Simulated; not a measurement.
# A series of single points on ZnCu

System: ZnCu (Pm-3m, 2 atoms in the cell).
Method: Kohn-Sham DFT of a periodic cell, PBEsol, all-electron LAPW, scalar-relativistic, no spin polarisation.

The 5 runs differ only in the geometry, by a strain of the cell at fixed fractional positions. Against run 3, the strain is εxy = η. The structure derives from an entry of the Crystallography Open Database.

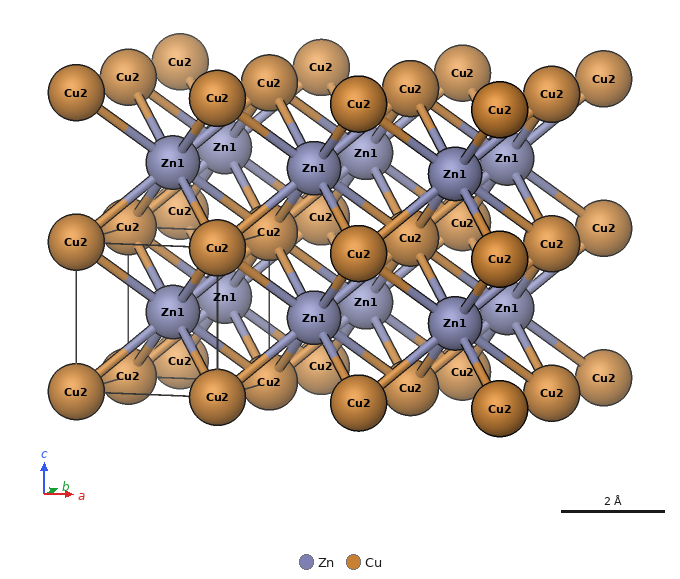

Figure 1. The structure of run 3 (ball-and-stick view of the cell of the calculation, repeated 3 × 2 × 2, seen slightly off an axis; atoms are numbered from 1 in the order of the input).

**Input of run 3**
```yaml
crystal:
  lattice:
    - [2.945, 0.0, 0.0]
    - [0.0, 2.945, 0.0]
    - [0.0, 0.0, 2.945]
  atoms:
    - { symbol: Zn, position: [0.5, 0.5, 0.5] }
    - { symbol: Cu, position: [0.0, 0.0, 0.0] }
kpoints:
  mp_grid: { grid: [9, 9, 9] }
scf:
  occupations: { method: fermi_dirac, width: 0.05 }
hamiltonian:
  xc: pbesol
  pseudopotentials: { kind: all_electron, lapw: { basis_error: 0.001 } }
output:
  forces: true
  stress: true
  eigenvalues: true
```

Command:
```bash
dft run input.yaml --threads 1 --pin off --max-ram 3072MiB --backend cpu --events-out ev --progress --plain --runs-dir out
```

Run 4 differs from it as follows:
```diff
-    - [2.945, 0.0, 0.0]
-    - [0.0, 2.945, 0.0]
+    - [2.945, 0.02945, 0.0]
+    - [0.02945, 2.945, 0.0]
```

**Results, with one run withheld**

```tsv
run	strain parameter η (%)	free energy per atom, from the lowest run given (meV)	pressure (GPa)
1	−2.0000	6.11	−4.21
2	−1.0000	1.56	−4.39
3	0.0000	0.00	−4.45
4	1.0000	?	?
5	2.0000	6.11	−4.21
```

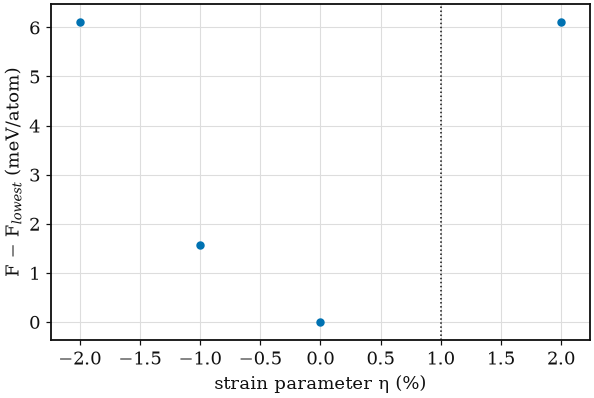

Figure 2. Free energy per atom of the runs given; the dotted line marks run 4.

Estimate the energy of run 4 from the others.

A quadratic polynomial in the coordinate, fitted to the 4 runs given, misses them by at most 0.02 meV per atom. With x = η + 0.2500, it reads F = 0.11006 − 0.76464 x + 1.5245 x² (meV per atom). At run 4 it gives 1.54 meV per atom, and the run itself gives 1.56. The fit has its minimum at η = 0.0008 %.

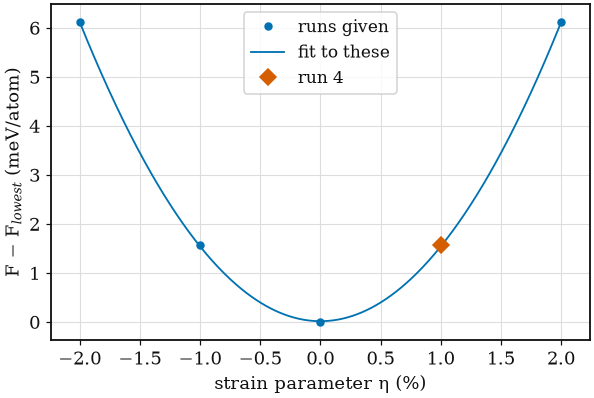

Figure 3. The fit and the withheld run.

**Output, shortened to warnings, some set-up lines, iterations and results (run 4)**
```
Basis set: ecut = 300.1551224345435 eV, 305 PW (Γ), exchange–correlation at level 2
Symmetry: 8 space group operations
k-points: 125 of 729
Initial density: superposition of atomic densities (chi_scale 0.1, normalization cell, long waves kept (reshape's long-wave potential 0.00 eV rms))
[...]
SCF iter   1: F=—  HF=-93834.189977 eV  |F-HF|=—  |Δ(HF+E_count)|=         —  Δρ=4.74e-2  dr2=4.71e-1  ethr=1.21e-3  ⟨swp⟩=2.1  Hψ=18959  notcnv=0
SCF iter   2: F=—  HF=-93836.058195 eV  |F-HF|=—  |Δ(HF+E_count)|=    1.87e0  Δρ=3.82e-2  dr2=5.35e-1  ethr=1.21e-3  ⟨swp⟩=3.0  Hψ=10604  notcnv=0
SCF iter   3: F=—  HF=-93833.331348 eV  |F-HF|=—  |Δ(HF+E_count)|=    2.73e0  Δρ=1.64e-2  dr2=1.07e-1  ethr=1.21e-3  ⟨swp⟩=2.5  Hψ=9093  notcnv=0
SCF iter   4: F=—  HF=-93833.031496 eV  |F-HF|=—  |Δ(HF+E_count)|=   3.00e-1  Δρ=1.02e-2  dr2=2.79e-2  ethr=2.75e-4  ⟨swp⟩=3.0  Hψ=9452  notcnv=0
SCF iter   5: F=—  HF=-93832.992037 eV  |F-HF|=—  |Δ(HF+E_count)|=   3.95e-2  Δρ=2.53e-3  dr2=1.06e-3  ethr=2.71e-6  ⟨swp⟩=2.0  Hψ=14859  notcnv=0
SCF iter   6: F=—  HF=-93832.989219 eV  |F-HF|=—  |Δ(HF+E_count)|=   2.82e-3  Δρ=1.99e-3  dr2=1.24e-3  ethr=2.71e-6  ⟨swp⟩=2.3  Hψ=8489  notcnv=0
SCF iter   7: F=—  HF=-93832.987814 eV  |F-HF|=—  |Δ(HF+E_count)|=   1.41e-3  Δρ=6.72e-5  dr2=1.29e-6  ethr=2.71e-6  ⟨swp⟩=2.0  Hψ=8457  notcnv=0
SCF iter   8: F=—  HF=-93832.987817 eV  |F-HF|=—  |Δ(HF+E_count)|=   3.66e-6  Δρ=9.29e-5  dr2=3.23e-6  ethr=3.31e-9  ⟨swp⟩=2.9  Hψ=9034  notcnv=0
SCF iter   9: F=—  HF=-93832.987813 eV  |F-HF|=—  |Δ(HF+E_count)|=   4.47e-6  Δρ=9.03e-6  dr2=3.07e-8  ethr=3.31e-9  ⟨swp⟩=2.8  Hψ=8609  notcnv=0
SCF iter  10: F=-93832.987813 eV  HF=-93832.987813 eV  |F-HF|=1.14e-9  |Δ(HF+E_count)|=   3.42e-8  Δρ=8.04e-7  dr2=2.26e-10  ethr=7.86e-11  ⟨swp⟩=2.0  Hψ=8458  notcnv=0
SCF 1 converged in 10 iterations: F = -93832.987813 eV  dr2 = 2.26e-10
SCF converged after 10 iterations
Free energy (F): -93832.987813 eV
Harris-Foulkes:  -93832.987813 eV  (|F-HF|=1.14e-9)
Internal energy: -93832.983240 eV  (E = F + TS)
E sigma→0 (E₀):  -93832.985526 eV
Entropy (-TS):   -0.004573 eV (-2.287 meV/atom)
Fermi energy:    15.990648 eV
--- Per-component energies (eV) ---
  E_band       = -876.899926
  E_kinetic    = 95492.753915
  E_xc         = -3715.053354
  E_electrostatic = -185610.683801  (all electrons and nuclei)
  E_smearing   = -0.004573  (= −TS)
  E_closure    = 0.000000  (closes the sum)
  E_atoms      = -93826.891987  (free atoms, spherical and without spin; not in F)
  Σ components = -93832.987813   (vs F -93832.987813, Δ=0.00e0)
  Basis errors (estimates in eV, not in F): energy 2.5e-4 per atom: plane waves 2.4e-4 (1.2e-4 summed), levels above the bands 9.9e-54, relativity 9.3e-9, radial functions 1.4e-5, core shells 1.8e-11; eigenvalues (radial functions only) 4.5e-6; not estimated: angular momenta, meshes, grids; target …
--- Forces (eV/Å), atoms counted from 1 ---
  atom   1  Zn    -0.00000000     0.00000000     0.00000000
  atom   2  Cu    -0.00000000     0.00000000     0.00000000
  max |Σ_I F_I| component: 3.16e-30 eV/Å
--- Stress (GPa, compression-positive) ---
       -4.385572      -1.967898      -0.000000
       -1.967898      -4.385572       0.000000
       -0.000000       0.000000      -4.408049
  P = ⅓ Tr σ = -4.3931 GPa (-43.931 kbar)
```

Time and hardware: 5 timed runs behind this (PBEsol single point; inputs of 2 atoms) needed 9.6 to 32 s of wall time each (median 31 s), on one thread of AMD EPYC 7R43 (Zen 3). The hosts were shared, so the times are rough. The program was a development build.
